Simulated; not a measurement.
Single-point calculation, with input and output: Cs2NiO2 (part 1 of 2)

- system: Cs2NiO2 (I4/mmm, 5 atoms in the cell)
- method: DFT PBEsol+U+J, spin-orbit coupling, plane waves, PAW, U = 2 eV, J = 0.9 eV on Ni atom 3 d

The structure derives from a Materials Project entry. It belongs to a series of runs on one base structure; here: spin-orbit coupling, direction held. Figures and captions count atoms from 1; the log counts them from 0 in places.

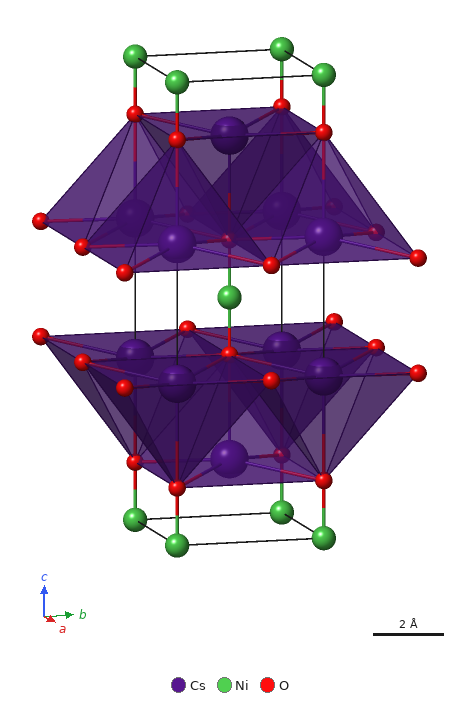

Fig. 1: The structure as given in the input (polyhedral view of the cell 2 times as large as that of the calculation, set on its symmetry axes, seen slightly off an axis; polyhedra are completed across the faces of the cell).

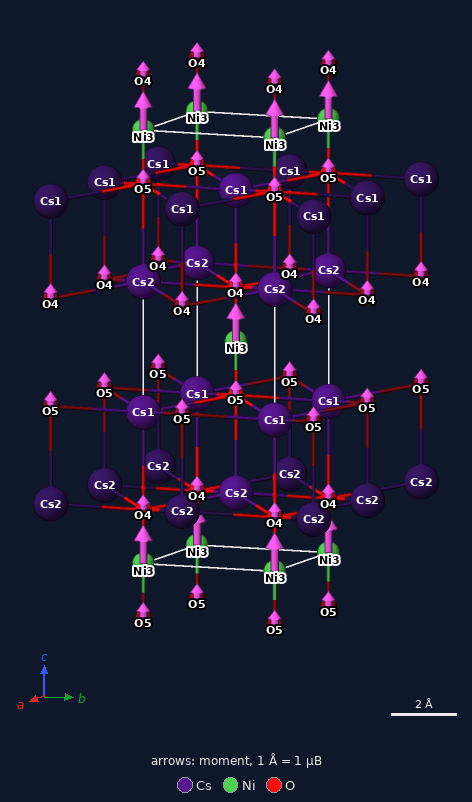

Fig. 2: Magnetic moments of the sites as pink arrows (ball-and-stick view of the cell 2 times as large as that of the calculation, set on its symmetry axes, seen slightly off an axis; neighbours outside the cell are drawn fainter; atoms are numbered from 1 in the order of the input); small moments hardly show. Site moments: Ni3 (1.25 μB); O4, O5 (0.50 μB). They are counted near the atoms and needn't add up to the moment of the cell.

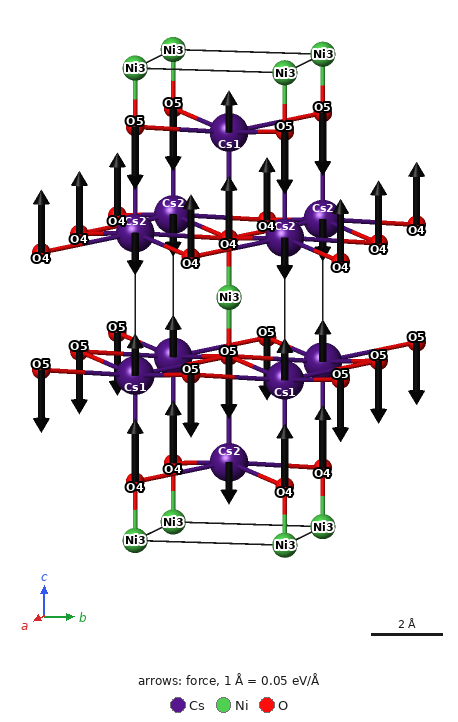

Fig. 3: Forces on the atoms as black arrows (ball-and-stick view of the cell 2 times as large as that of the calculation, set on its symmetry axes, seen slightly off an axis; bonded neighbours outside the cell are drawn too; atoms are numbered from 1 in the order of the input). The largest act on O4, O5 (0.09 eV/Å); Cs1, Cs2 (0.06 eV/Å). The geometry is not a stationary point of this energy.

The input and output of the run follow.

## Input
```yaml
crystal:
  lattice:
    - [-2.2021423, 2.2021423, 6.79145183]
    - [2.2021423, -2.2021423, 6.79145183]
    - [2.2021423, 2.2021423, -6.79145183]
  atoms:
    - { symbol: Cs, position: [0.34920921, 0.34920921, 0.0] }
    - { symbol: Cs, position: [0.65079079, 0.65079079, 0.0] }
    - { symbol: Ni, position: [0.0, 0.0, 0.0], spin: 2.0, spin_axis: [0.0, 0.0, 1.0] }
    - { symbol: O, position: [0.12434534, 0.12434534, 0.0] }
    - { symbol: O, position: [0.87565466, 0.87565466, 0.0] }
basis:
  ecutwfc: 420
  ecutrho_ratio: 4
kpoints:
  mp_grid: { grid: [6, 6, 6] }
hamiltonian:
  xc: pbesol
  hubbard:
    sites:
      - { site: 2, l: d, u: 2.0, j: 0.9, starting_ns: [{ occupation_matrix: s2 }] }
    occupation_matrices:
      s2:
        spinor_matrix:
          - [[0.97, 0.0], [0.0, 0.0], [0.0, 0.0], [0.0, 0.0], [0.0, 0.0], [0.0, 0.0], [0.0, 0.0], [0.0, 0.0], [0.0, 0.0], [0.0, 0.0]]
          - [[0.0, 0.0], [0.97, 0.0], [0.0, 0.0], [0.0, 0.0], [0.0, 0.0], [0.0, 0.0], [0.0, 0.0], [0.0, 0.0], [0.0, 0.0], [0.0, 0.0]]
          - [[0.0, 0.0], [0.0, 0.0], [0.97, 0.0], [0.0, 0.0], [0.0, 0.0], [0.0, 0.0], [0.0, 0.0], [0.0, 0.0], [0.0, 0.0], [0.0, 0.0]]
          - [[0.0, 0.0], [0.0, 0.0], [0.0, 0.0], [0.97, 0.0], [0.0, 0.0], [0.0, 0.0], [0.0, 0.0], [0.0, 0.0], [0.0, 0.0], [0.0, 0.0]]
          - [[0.0, 0.0], [0.0, 0.0], [0.0, 0.0], [0.0, 0.0], [0.97, 0.0], [0.0, 0.0], [0.0, 0.0], [0.0, 0.0], [0.0, 0.0], [0.0, 0.0]]
          - [[0.0, 0.0], [0.0, 0.0], [0.0, 0.0], [0.0, 0.0], [0.0, 0.0], [0.97, 0.0], [0.0, 0.0], [0.0, 0.0], [0.0, 0.0], [0.0, 0.0]]
          - [[0.0, 0.0], [0.0, 0.0], [0.0, 0.0], [0.0, 0.0], [0.0, 0.0], [0.0, 0.0], [0.02, 0.0], [0.0, 0.0], [0.0, 0.0], [0.0, 0.0]]
          - [[0.0, 0.0], [0.0, 0.0], [0.0, 0.0], [0.0, 0.0], [0.0, 0.0], [0.0, 0.0], [0.0, 0.0], [0.02, 0.0], [0.0, 0.0], [0.0, 0.0]]
          - [[0.0, 0.0], [0.0, 0.0], [0.0, 0.0], [0.0, 0.0], [0.0, 0.0], [0.0, 0.0], [0.0, 0.0], [0.0, 0.0], [0.97, 0.0], [0.0, 0.0]]
          - [[0.0, 0.0], [0.0, 0.0], [0.0, 0.0], [0.0, 0.0], [0.0, 0.0], [0.0, 0.0], [0.0, 0.0], [0.0, 0.0], [0.0, 0.0], [0.97, 0.0]]
    ns_hold: { iters: 8 }
scf:
  occupations: { method: gaussian, width: 0.05 }
  lower_state_search: "off"
  max_iter: 150
output:
  forces: true
  stress: true
  eigenvalues: true
  populations: true
  hubbard: { sites: [{ site: 2, l: d }] }
magnetization:
  noncollinear: true
  spin_orbit: true
  spin_locking: { lock_directions: true }
```

Run as:
```bash
dft run input.yaml --threads 4 --pin off --max-ram 6144MiB --backend cpu --events-out ev --progress --plain --runs-dir out
```

## What the program printed
```
Warning: output.stress: scf.convergence.dr2_threshold = 1e-7 eV (the SCF's general default) is looser than the 5e-10 eV advised for a printed stress (1e-10 eV for each atom of the cell: 5). What an SCF threshold leaves in a stress goes as its square root, and in the free energy as the threshold itself, and one threshold admits the most on a small cell: of the crystals measured, under no hybrid functional and no lock of the moments, on runs that ended without the residual-converged pass, on stresses that held no estimate of that error, the worst erred by over 100 MPa in a component at 1e-7 eV an atom and by under 5 at 1e-10. Set scf.convergence.dr2_threshold to 5e-10 eV or tighter. The threshold is an SCF's pass mark: one that does not reach it within its budget of iterations ends unconverged, or closes short of it on a stop that the run arms, and scf.convergence.dr2_threshold's page says what that costs each kind of run
Warning: output.stress: the lock of the moments that magnetization.spin_locking holds to the close lets an SCF meet its threshold on dr2 anywhere within the lock's freeze window, and the stress can move with the moments there: no threshold on dr2 bounds that. The window is the square root of the freeze energy over magnetization.spin_locking.lambda. Set magnetization.spin_locking.freeze_energy_tol to 1e-7 of magnetization.spin_locking.lambda or tighter (1e-7 eV at magnetization.spin_locking.lambda's default), and hold the SCF's own gates tight with it: the threshold on dr2 and, on a non-collinear run, whose gate on the magnetisation can be let go, scf.convergence.magnetization_residual_energy_tol, under 2e-7 eV over the cell's volume in cubic angstroms (a run under these bars is not thereby shown to hold its stress)
basis.fft_grid_basis auto: the FFT boxes are laid along the combinations [[1, 0, 1], [0, 1, 1], [0, 0, 1]] of the cell's own vectors, 4.404, 4.404 and 7.471 Å long. The dense box has 30×30×50 points. Along the cell's own vectors, as sized, it would have 50×50×50, 2.78 times as many. Of the 8 symmetry operations that the crystal satisfies within crystal.symmetry.tolerance (time reversal apart; of a slab, those that keep its plane) the dense box along the cell's own vectors carries 8, and the one as laid loses 6 of those. basis.fft_grid_basis: typed keeps the cell's own vectors: state it where this run's energies or levels are differenced outside the engine with another run's, or held beside a run that keeps those vectors.
Cs: projections on atomic orbitals take those of the free atom [Kr 4d10] 5s2 5p6 6s1, of charge +0.00 (hamiltonian.pseudopotentials.projection_atoms); the dataset's partial waves leave at most 2.2e-7 of an orbital's norm unspanned inside its sphere
Ni: projections on atomic orbitals take those of the free atom [Ne] 3s2 3p6 3d8 4s2, of charge +0.00 (hamiltonian.pseudopotentials.projection_atoms); the dataset's partial waves leave at most 2.0e-9 of an orbital's norm unspanned inside its sphere
O: projections on atomic orbitals take those of the free atom [He] 2s2 2p4, of charge +0.00 (hamiltonian.pseudopotentials.projection_atoms); the dataset's partial waves leave at most 1.5e-11 of an orbital's norm unspanned inside its sphere
Engine: dft, x86_64-unknown-linux-gnu
Pseudopotentials: kind: paw_fr
Pseudopotential: Cs, paw_fr, valence charge 9, recommended cutoff 420 eV (normal), Cs.paw#standard-fr
Pseudopotential: Ni, paw_fr, valence charge 18, recommended cutoff 420 eV (normal), Ni.paw#standard-fr
Pseudopotential: O, paw_fr, valence charge 6, recommended cutoff 420 eV (normal), O.paw#standard-fr
Functional definition: PBEsol
  exchange = pbesol_x
  correlation = pbesol_c
Crystal: 5 atoms, lattice volume = 131.739 Å³
Basis set: ecut = 420 eV, 2623 PW (Γ), FFT grids on a1+a3, a2+a3, a3, exchange–correlation on 60×60×100 points (8 copies of the dense FFT grid, shifted against one another)
Bands: 58, of which v1, the nominal top of the filled ones, is band 48 counted from 1 (47 counted from 0)
Symmetry: 8 space group operations + 8 with time reversal
Magnetic group: BNS 139.537 (UNI 1197), of the structure as read, at distance tolerance 5.1e-5 Å
k-points: 30 of 216 (time reversal used)
Projection manifold: j_resolved (fully-relativistic pseudo-atomic orbitals)
Non-local potential: Cs, projectors of the file, l = 0: 3, l = 1: 4, l = 2: 4, l = 3: 4
Non-local potential: Ni, projectors of the file, l = 0: 3, l = 1: 4, l = 2: 6, l = 3: 2
Non-local potential: O, projectors of the file, l = 0: 2, l = 1: 4, l = 2: 2
PAW form: soft (Blöchl's): semilocal exchange-correlation on the pseudo side does not see the compensation charge
PAW frozen core: Cs, regenerated for the run's functional, and the local potential with it (the file was generated under x = pbe(κ = 0.804, μ = 0.2195149727645171), c = pbe(β = 0.06672455060314922))
PAW frozen core: Ni, regenerated for the run's functional, and the local potential with it (the file was generated under x = pbe(κ = 0.804, μ = 0.2195149727645171), c = pbe(β = 0.06672455060314922))
PAW frozen core: O, regenerated for the run's functional, and the local potential with it (the file was generated under x = pbe(κ = 0.804, μ = 0.2195149727645171), c = pbe(β = 0.06672455060314922))
PAW one-centre angular grid: Cs, 194 points (default); XC on 64 Gauss nodes
PAW one-centre angular grid: Ni, 590 points (default); XC on 64 Gauss nodes
PAW one-centre angular grid: O, 110 points (default); XC on 64 Gauss nodes
Initial density: superposition of atomic densities (chi_scale 0.1, normalization cell, long waves kept (reshape's long-wave potential 0.05 eV rms))
Starting moments: Σ|m| = 2 μB on 1 of 5 sites
Initial wavefunctions: pseudopotential atomic-orbital guess
Functional: x = pbesol(κ = 0.804, μ = 0.12345679012345678), c = pbesol(β = 0.046)
```

The run behind this (5 atoms in its input) took 44 s of wall time on 4 threads of Intel Xeon Platinum 8375C (Ice Lake), with a peak memory of 1.4 GiB. The host was shared with other jobs. The program was a development build.
